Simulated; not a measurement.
Geometry relaxation, with input and output: Ga₃Pt₈As₃ (part 1 of 3)

- system: Ga₃Pt₈As₃ (interface cell, 14 atoms in the cell)
- method: DFT PBE, scalar-relativistic, plane waves, PAW, no spin polarisation

The structure derives from an entry of the Crystallography Open Database. It belongs to a series of runs on one base structure; here: film shifted by (0, 0) in the plane.

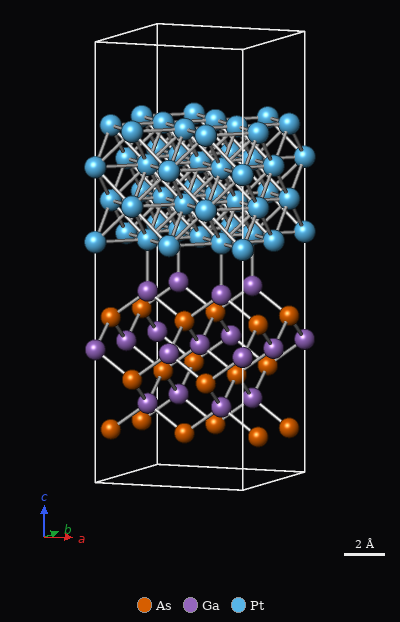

*The input geometry (ball-and-stick view of the 2 × 2 repeat of the cell, with the vacuum cut short, seen slightly off an axis).*

**The input**
```yaml
crystal:
  lattice:
    - [4.0626003623, 0.0, 0.0]
    - [0.0, 4.0626003623, 0.0]
    - [0.0, 0.0, 30.5765858717]
  atoms:
    - { symbol: As, position: [0.0, 0.5, 0.2452857239] }
    - { symbol: Ga, position: [0.5, 0.5, 0.292261084] }
    - { symbol: As, position: [0.5, 0.0, 0.3392364442] }
    - { symbol: Ga, position: [0.0, 0.0, 0.3862118043] }
    - { symbol: As, position: [0.0, 0.5, 0.4331871644] }
    - { symbol: Ga, position: [0.5, 0.5, 0.4801625245] }
    - { symbol: Pt, position: [0.5, 0.5, 0.5665030993] }
    - { symbol: Pt, position: [0.0, 0.0, 0.5665030993] }
    - { symbol: Pt, position: [0.0, 0.5, 0.6292401583] }
    - { symbol: Pt, position: [0.5, 0.0, 0.6292401583] }
    - { symbol: Pt, position: [0.5, 0.5, 0.6919772172] }
    - { symbol: Pt, position: [0.0, 0.0, 0.6919772172] }
    - { symbol: Pt, position: [0.0, 0.5, 0.7547142761] }
    - { symbol: Pt, position: [0.5, 0.0, 0.7547142761] }
basis:
  ecutwfc: 420
kpoints:
  mp_grid: { grid: [9, 9, 1] }
hamiltonian:
  xc: pbe
scf:
  occupations: { method: gaussian, width: 0.1 }
output:
  forces: true
  eigenvalues: true
  populations: true
  write_density: true
  write_potential: true
  elf: true
  volumetric_format: npy
relax:
  adjacent_minimum: "off"
  f_tol: 0.03
  max_steps: 70
efield:
  axis: 3
  dipole_correction: true
  ramp_width: 0.04
```

Command:
```bash
dft run input.yaml --threads 4 --pin off --max-ram 10240MiB --backend cpu --events-out ev --progress --plain --runs-dir out
```

**Log**
```
Engine: dft, x86_64-unknown-linux-gnu
Pseudopotentials: kind: paw
Pseudopotential: As, paw, valence charge 15, recommended cutoff 420 eV (normal), As.paw
Pseudopotential: Ga, paw, valence charge 13, recommended cutoff 420 eV (normal), Ga.paw
Pseudopotential: Pt, paw, valence charge 18, recommended cutoff 420 eV (normal), Pt.paw
Functional definition: PBE
  parameter kappa = 0.804
  parameter beta = 0.06672455060314922
  exchange = pbe_x(kappa = kappa, mu = beta*pi^2/3)
  correlation = pbe_c(beta = beta)
Crystal: 14 atoms, lattice volume = 504.658 Å³
Basis set: ecut = 420 eV, 9887 PW (Γ), exchange–correlation on 60×60×432 points (8 copies of the dense FFT grid, shifted against one another)
Bands: 137, of which v1, the nominal top of the filled ones, is band 114 counted from 1 (113 counted from 0)
Symmetry: 4 space group operations
Space group: Pmm2 (ITA 25), of the structure as read, at distance tolerance 8.0e-5 Å
k-points: 25 of 81
Non-local potential: As, projectors of the file, l = 0: 2, l = 1: 2, l = 2: 3, l = 3: 1
Non-local potential: Ga, projectors of the file, l = 0: 2, l = 1: 2, l = 2: 3, l = 3: 1
Non-local potential: Pt, projectors of the file, l = 0: 3, l = 1: 2, l = 2: 2, l = 3: 1
PAW form: soft (Blöchl's): semilocal exchange-correlation on the pseudo side does not see the compensation charge
PAW one-centre angular grid: As, 590 points (default); XC on 64 Gauss nodes
PAW one-centre angular grid: Ga, 590 points (default); XC on 64 Gauss nodes
PAW one-centre angular grid: Pt, 590 points (default); XC on 64 Gauss nodes
Initial density: superposition of atomic densities (neutral atoms: chi_scale 0, normalization atom), corrected by the library's trained network
Initial wavefunctions: pseudopotential atomic-orbital guess
Functional: x = pbe(κ = 0.804, μ = 0.2195149727645171), c = pbe(β = 0.06672455060314922)
SCF iter   1: F=—  HF=-126099.069378 eV  |F-HF|=—  |Δ(HF+E_count)|=         —  Δρ=1.51e-2  dr2=1.97e1  ethr=1.77e-3  p=0.034 e·Å  D=1.23e-2 V/Å  ΔV_dip=-0.37 eV  dr2_dipole=6.91e-1  V_vac-E_F(+/−)=5.05/5.42 eV  ⟨swp⟩=6.0  Hψ=12583  notcnv=0  defer=113
efield: sawtooth ramp at fractional position 0.9800 (placed from the atoms, in the widest stretch of the axis that holds none; the zero of the levels goes with the place), width 0.0400; the density the first Hamiltonian is built on has a dipole p = 0.034 e·Å; the dipole correction subtracts the counter field D = 1.23e-2 V/Å, which shifts the + side's vacuum level by -0.37 eV against the − side's; the planar-averaged density in the ramp window peaks in size at 3.0e-5 e/Å³
preconditioner: auto → LDOS  [metal: Δε(μ)=0.002 eV  Ē_g=9.541 eV  σ=0.100 eV  W_gap=0.01  n_scr=126 (ndim 8)  ℏωp=19.1 eV  f_vac=0.414  D(μ)=15.55/eV (n_scr^D=126)  β→1.0]
SCF iter   2: F=—  HF=-126098.820175 eV  |F-HF|=—  |Δ(HF+E_count)|=   2.49e-1  Δρ=4.87e-3  dr2=8.65e-1  ethr=1.77e-3  p=0.008 e·Å  D=2.90e-3 V/Å  ΔV_dip=-0.09 eV  dr2_dipole=3.18e-1  V_vac-E_F(+/−)=5.76/5.85 eV  ⟨swp⟩=1.7  Hψ=4028  notcnv=0  defer=298
SCF iter   3: F=—  HF=-126098.794659 eV  |F-HF|=—  |Δ(HF+E_count)|=   2.55e-2  Δρ=2.14e-3  dr2=1.86e-1  ethr=3.79e-4  p=0.025 e·Å  D=8.85e-3 V/Å  ΔV_dip=-0.27 eV  dr2_dipole=2.32e-2  V_vac-E_F(+/−)=5.52/5.79 eV  ⟨swp⟩=2.0  Hψ=4341  notcnv=0  defer=343
SCF iter   4: F=—  HF=-126098.784184 eV  |F-HF|=—  |Δ(HF+E_count)|=   1.05e-2  Δρ=6.50e-4  dr2=1.91e-2  ethr=8.14e-5  p=0.020 e·Å  D=7.05e-3 V/Å  ΔV_dip=-0.22 eV  dr2_dipole=9.72e-3  V_vac-E_F(+/−)=5.63/5.84 eV  ⟨swp⟩=2.0  Hψ=4388  notcnv=0  defer=319
SCF iter   5: F=—  HF=-126098.783953 eV  |F-HF|=—  |Δ(HF+E_count)|=   2.32e-4  Δρ=3.36e-4  dr2=1.75e-3  ethr=8.40e-6  p=0.021 e·Å  D=7.61e-3 V/Å  ΔV_dip=-0.23 eV  dr2_dipole=5.60e-4  V_vac-E_F(+/−)=5.62/5.85 eV  ⟨swp⟩=2.0  Hψ=4958  notcnv=0  defer=268
SCF iter   6: F=—  HF=-126098.783973 eV  |F-HF|=—  |Δ(HF+E_count)|=   2.08e-5  Δρ=1.76e-4  dr2=3.92e-4  ethr=7.68e-7  p=0.022 e·Å  D=7.86e-3 V/Å  ΔV_dip=-0.24 eV  dr2_dipole=1.38e-5  V_vac-E_F(+/−)=5.63/5.87 eV  ⟨swp⟩=1.7  Hψ=3192  notcnv=0  defer=267
SCF iter   7: F=—  HF=-126098.783960 eV  |F-HF|=—  |Δ(HF+E_count)|=   1.30e-5  Δρ=8.15e-5  dr2=7.57e-5  ethr=1.72e-7  p=0.022 e·Å  D=7.93e-3 V/Å  ΔV_dip=-0.24 eV  dr2_dipole=2.02e-6  V_vac-E_F(+/−)=5.63/5.87 eV  ⟨swp⟩=2.0  Hψ=3449  notcnv=0  defer=267
SCF iter   8: F=-126098.783957 eV  HF=-126098.783964 eV  |F-HF|=6.49e-6  |Δ(HF+E_count)|=   3.30e-6  Δρ=2.45e-5  dr2=8.06e-6  ethr=9.87e-9  p=0.022 e·Å  D=7.93e-3 V/Å  ΔV_dip=-0.24 eV  dr2_dipole=2.76e-10  V_vac-E_F(+/−)=5.63/5.87 eV  ⟨swp⟩=21.9  Hψ=36847  notcnv=0
SCF 1 converged in 8 iterations: F = -126098.783957 eV  dr2 = 8.06e-6
  greatest PAW one-centre occupation: 1.000 electrons in one spin orbital (limit 2), on the Pt atom at site 9 (counted from 0), in its partial waves of l = 0
relax step   1: F+E_penalty+E_count = -126098.78395716 eV  Δ(F+E_penalty+E_count) = +0.000e0 eV  max|allowed force component| = 1.633e0 eV/Å  Δτ_max = 0.0000 Å  (8 SCF iters, dr2 threshold 2.25e-5 eV, accepted)
Initial density: handed on by an earlier stage of this run
Initial wavefunctions: those handed on with the density
iter 1 solved again at ethr=1.64e-3 eV; its pass at ethr=3.10e-3 eV (dr2=3.74e0 eV) is discarded
SCF iter   1: F=—  HF=-126099.154783 eV  |F-HF|=—  |Δ(HF+E_count)|=         —  Δρ=1.01e-2  dr2=3.76e0  ethr=1.64e-3  p=0.022 e·Å  D=7.93e-3 V/Å  ΔV_dip=-0.24 eV  dr2_dipole=1.68e0  V_vac-E_F(+/−)=5.61/5.85 eV  ⟨swp⟩=1.0  Hψ=11442  notcnv=0  defer=249
efield: sawtooth ramp at fractional position 0.9800 (handed on by an earlier solve), width 0.0400; the density the first Hamiltonian is built on has a dipole p = 0.022 e·Å; the dipole correction subtracts the counter field D = 7.93e-3 V/Å, which shifts the + side's vacuum level by -0.24 eV against the − side's; the planar-averaged density in the ramp window peaks in size at 4.2e-6 e/Å³
preconditioner: auto → LDOS  [metal: Δε(μ)=0.003 eV  Ē_g=9.671 eV  σ=0.100 eV  W_gap=0.02  n_scr=126 (ndim 8)  ℏωp=19.1 eV  f_vac=0.419  D(μ)=14.83/eV (n_scr^D=118)  β→1.0]
SCF iter   2: F=—  HF=-126099.110072 eV  |F-HF|=—  |Δ(HF+E_count)|=   4.47e-2  Δρ=3.29e-3  dr2=3.38e-1  ethr=1.64e-3  p=0.012 e·Å  D=4.40e-3 V/Å  ΔV_dip=-0.13 eV  dr2_dipole=1.05e-3  V_vac-E_F(+/−)=5.74/5.88 eV  ⟨swp⟩=2.0  Hψ=3259  notcnv=0  defer=249
SCF iter   3: F=—  HF=-126099.096380 eV  |F-HF|=—  |Δ(HF+E_count)|=   1.37e-2  Δρ=2.47e-3  dr2=7.71e-2  ethr=1.48e-4  p=0.031 e·Å  D=1.10e-2 V/Å  ΔV_dip=-0.34 eV  dr2_dipole=4.65e-4  V_vac-E_F(+/−)=5.52/5.86 eV  ⟨swp⟩=2.0  Hψ=5737  notcnv=0  defer=324
SCF iter   4: F=—  HF=-126099.082928 eV  |F-HF|=—  |Δ(HF+E_count)|=   1.35e-2  Δρ=7.65e-4  dr2=5.84e-3  ethr=3.38e-5  p=0.024 e·Å  D=8.67e-3 V/Å  ΔV_dip=-0.27 eV  dr2_dipole=5.37e-6  V_vac-E_F(+/−)=5.59/5.86 eV  ⟨swp⟩=2.0  Hψ=4814  notcnv=0  defer=330
SCF iter   5: F=—  HF=-126099.082332 eV  |F-HF|=—  |Δ(HF+E_count)|=   5.96e-4  Δρ=3.54e-4  dr2=2.12e-3  ethr=2.56e-6  p=0.022 e·Å  D=7.91e-3 V/Å  ΔV_dip=-0.24 eV  dr2_dipole=1.31e-4  V_vac-E_F(+/−)=5.62/5.86 eV  ⟨swp⟩=2.0  Hψ=4689  notcnv=0  defer=330
SCF iter   6: F=—  HF=-126099.082180 eV  |F-HF|=—  |Δ(HF+E_count)|=   1.52e-4  Δρ=1.84e-4  dr2=4.46e-4  ethr=9.32e-7  p=0.022 e·Å  D=7.91e-3 V/Å  ΔV_dip=-0.24 eV  dr2_dipole=1.33e-6  V_vac-E_F(+/−)=5.61/5.86 eV  ⟨swp⟩=2.0  Hψ=3744  notcnv=0  defer=330
SCF iter   7: F=-126099.082109 eV  HF=-126099.082180 eV  |F-HF|=7.10e-5  |Δ(HF+E_count)|=   3.42e-7  Δρ=6.88e-5  dr2=7.42e-5  ethr=4.39e-8  p=0.022 e·Å  D=7.79e-3 V/Å  ΔV_dip=-0.24 eV  dr2_dipole=1.52e-7  V_vac-E_F(+/−)=5.62/5.86 eV  ⟨swp⟩=20.4  Hψ=36106  notcnv=0
SCF 2 converged in 7 iterations: F = -126099.082109 eV  dr2 = 7.42e-5
  greatest PAW one-centre occupation: 1.000 electrons in one spin orbital (limit 2), on the Pt atom at site 11 (counted from 0), in its partial waves of l = 0
relax step   2: F+E_penalty+E_count = -126099.08210889 eV  Δ(F+E_penalty+E_count) = -2.982e-1 eV  max|allowed force component| = 7.611e-1 eV/Å  Δτ_max = 0.1947 Å  (7 SCF iters, dr2 threshold 1.00e-4 eV, accepted)
iter 1 solved again at ethr=1.54e-4 eV; its pass at ethr=3.10e-3 eV (dr2=3.51e-1 eV) is discarded
SCF iter   1: F=—  HF=-126099.172852 eV  |F-HF|=—  |Δ(HF+E_count)|=         —  Δρ=1.11e-2  dr2=3.51e-1  ethr=1.54e-4  p=0.022 e·Å  D=7.79e-3 V/Å  ΔV_dip=-0.24 eV  dr2_dipole=5.04e-2  V_vac-E_F(+/−)=5.58/5.82 eV  ⟨swp⟩=1.7  Hψ=11793  notcnv=0  defer=329
efield: sawtooth ramp at fractional position 0.9800 (handed on by an earlier solve), width 0.0400; the density the first Hamiltonian is built on has a dipole p = 0.022 e·Å; the dipole correction subtracts the counter field D = 7.79e-3 V/Å, which shifts the + side's vacuum level by -0.24 eV against the − side's; the planar-averaged density in the ramp window peaks in size at 4.4e-6 e/Å³
preconditioner: auto → LDOS  [metal: Δε(μ)=0.011 eV  Ē_g=9.747 eV  σ=0.100 eV  W_gap=0.06  n_scr=126 (ndim 8)  ℏωp=19.1 eV  f_vac=0.424  D(μ)=16.03/eV (n_scr^D=126)  β→1.0]
SCF iter   2: F=—  HF=-126099.154263 eV  |F-HF|=—  |Δ(HF+E_count)|=   1.86e-2  Δρ=3.56e-3  dr2=1.21e-1  ethr=1.54e-4  p=0.015 e·Å  D=5.36e-3 V/Å  ΔV_dip=-0.16 eV  dr2_dipole=1.70e-2  V_vac-E_F(+/−)=5.73/5.89 eV  ⟨swp⟩=2.0  Hψ=5952  notcnv=0  defer=329
SCF iter   3: F=—  HF=-126099.131417 eV  |F-HF|=—  |Δ(HF+E_count)|=   2.28e-2  Δρ=1.35e-3  dr2=1.61e-2  ethr=5.29e-5  p=0.028 e·Å  D=9.92e-3 V/Å  ΔV_dip=-0.30 eV  dr2_dipole=2.09e-5  V_vac-E_F(+/−)=5.57/5.87 eV  ⟨swp⟩=2.0  Hψ=5816  notcnv=0  defer=329
SCF iter   4: F=—  HF=-126099.129513 eV  |F-HF|=—  |Δ(HF+E_count)|=   1.90e-3  Δρ=3.44e-4  dr2=1.39e-3  ethr=7.06e-6  p=0.024 e·Å  D=8.45e-3 V/Å  ΔV_dip=-0.26 eV  dr2_dipole=2.90e-4  V_vac-E_F(+/−)=5.61/5.87 eV  ⟨swp⟩=2.0  Hψ=4849  notcnv=0  defer=347
SCF iter   5: F=—  HF=-126099.129386 eV  |F-HF|=—  |Δ(HF+E_count)|=   1.26e-4  Δρ=1.93e-4  dr2=4.43e-4  ethr=6.08e-7  p=0.024 e·Å  D=8.48e-3 V/Å  ΔV_dip=-0.26 eV  dr2_dipole=6.25e-5  V_vac-E_F(+/−)=5.61/5.87 eV  ⟨swp⟩=2.0  Hψ=4527  notcnv=0  defer=347
SCF iter   6: F=—  HF=-126099.129390 eV  |F-HF|=—  |Δ(HF+E_count)|=   3.67e-6  Δρ=1.15e-4  dr2=1.83e-4  ethr=1.94e-7  p=0.023 e·Å  D=8.35e-3 V/Å  ΔV_dip=-0.26 eV  dr2_dipole=3.22e-5  V_vac-E_F(+/−)=5.61/5.87 eV  ⟨swp⟩=2.1  Hψ=4574  notcnv=0  defer=347
SCF iter   7: F=-126099.129345 eV  HF=-126099.129361 eV  |F-HF|=1.54e-5  |Δ(HF+E_count)|=   2.95e-5  Δρ=3.95e-5  dr2=1.82e-5  ethr=1.59e-8  p=0.023 e·Å  D=8.32e-3 V/Å  ΔV_dip=-0.25 eV  dr2_dipole=5.33e-7  V_vac-E_F(+/−)=5.61/5.87 eV  ⟨swp⟩=20.0  Hψ=35215  notcnv=0
SCF 3 converged in 7 iterations: F = -126099.129345 eV  dr2 = 1.82e-5
relax step   3: F+E_penalty+E_count = -126099.12934512 eV  Δ(F+E_penalty+E_count) = -4.724e-2 eV  max|allowed force component| = 2.846e-1 eV/Å  Δτ_max = 0.1365 Å  (7 SCF iters, dr2 threshold 3.62e-5 eV, accepted)
SCF iter   1: F=—  HF=-126099.139410 eV  |F-HF|=—  |Δ(HF+E_count)|=         —  Δρ=2.60e-3  dr2=4.10e-2  ethr=6.31e-5  p=0.023 e·Å  D=8.32e-3 V/Å  ΔV_dip=-0.25 eV  dr2_dipole=2.94e-3  V_vac-E_F(+/−)=5.62/5.88 eV  ⟨swp⟩=2.8  Hψ=5827  notcnv=0  defer=344
efield: sawtooth ramp at fractional position 0.9800 (handed on by an earlier solve), width 0.0400; the density the first Hamiltonian is built on has a dipole p = 0.023 e·Å; the dipole correction subtracts the counter field D = 8.32e-3 V/Å, which shifts the + side's vacuum level by -0.25 eV against the − side's; the planar-averaged density in the ramp window peaks in size at 4.1e-6 e/Å³
preconditioner: auto → LDOS  [metal: Δε(μ)=0.001 eV  Ē_g=9.735 eV  σ=0.100 eV  W_gap=0.01  n_scr=126 (ndim 8)  ℏωp=19.1 eV  f_vac=0.423  D(μ)=17.04/eV (n_scr^D=144)  β→1.0]
SCF iter   2: F=—  HF=-126099.137914 eV  |F-HF|=—  |Δ(HF+E_count)|=   1.50e-3  Δρ=7.41e-4  dr2=7.32e-3  ethr=1.80e-5  p=0.025 e·Å  D=9.09e-3 V/Å  ΔV_dip=-0.28 eV  dr2_dipole=1.02e-4  V_vac-E_F(+/−)=5.59/5.87 eV  ⟨swp⟩=2.0  Hψ=5117  notcnv=0  defer=344
SCF iter   3: F=—  HF=-126099.137922 eV  |F-HF|=—  |Δ(HF+E_count)|=   8.57e-6  Δρ=3.94e-4  dr2=1.92e-3  ethr=3.21e-6  p=0.022 e·Å  D=7.75e-3 V/Å  ΔV_dip=-0.24 eV  dr2_dipole=2.00e-4  V_vac-E_F(+/−)=5.63/5.87 eV  ⟨swp⟩=2.0  Hψ=5661  notcnv=0  defer=344
SCF iter   4: F=—  HF=-126099.137623 eV  |F-HF|=—  |Δ(HF+E_count)|=   2.99e-4  Δρ=1.09e-4  dr2=2.03e-4  ethr=8.42e-7  p=0.022 e·Å  D=8.07e-3 V/Å  ΔV_dip=-0.25 eV  dr2_dipole=5.86e-5  V_vac-E_F(+/−)=5.62/5.86 eV  ⟨swp⟩=2.0  Hψ=4296  notcnv=0  defer=344
SCF iter   5: F=—  HF=-126099.137602 eV  |F-HF|=—  |Δ(HF+E_count)|=   2.05e-5  Δρ=5.15e-5  dr2=3.35e-5  ethr=8.92e-8  p=0.023 e·Å  D=8.11e-3 V/Å  ΔV_dip=-0.25 eV  dr2_dipole=1.08e-6  V_vac-E_F(+/−)=5.62/5.86 eV  ⟨swp⟩=2.0  Hψ=4241  notcnv=0  defer=344
SCF iter   6: F=-126099.137594 eV  HF=-126099.137600 eV  |F-HF|=6.32e-6  |Δ(HF+E_count)|=   2.52e-6  Δρ=2.27e-5  dr2=7.46e-6  ethr=4.97e-9  p=0.023 e·Å  D=8.10e-3 V/Å  ΔV_dip=-0.25 eV  dr2_dipole=1.60e-7  V_vac-E_F(+/−)=5.62/5.86 eV  ⟨swp⟩=20.6  Hψ=36835  notcnv=0
SCF 4 converged in 6 iterations: F = -126099.137594 eV  dr2 = 7.46e-6
```

Time and hardware: the PBE relaxation behind this (14 atoms in its input) needed 10 min (wall time) on 4 threads of Intel Xeon at 2.5 GHz (Skylake/Cascade Lake), with a peak memory of 2.5 GiB. The host was shared, so the time is rough. The program was a development build.
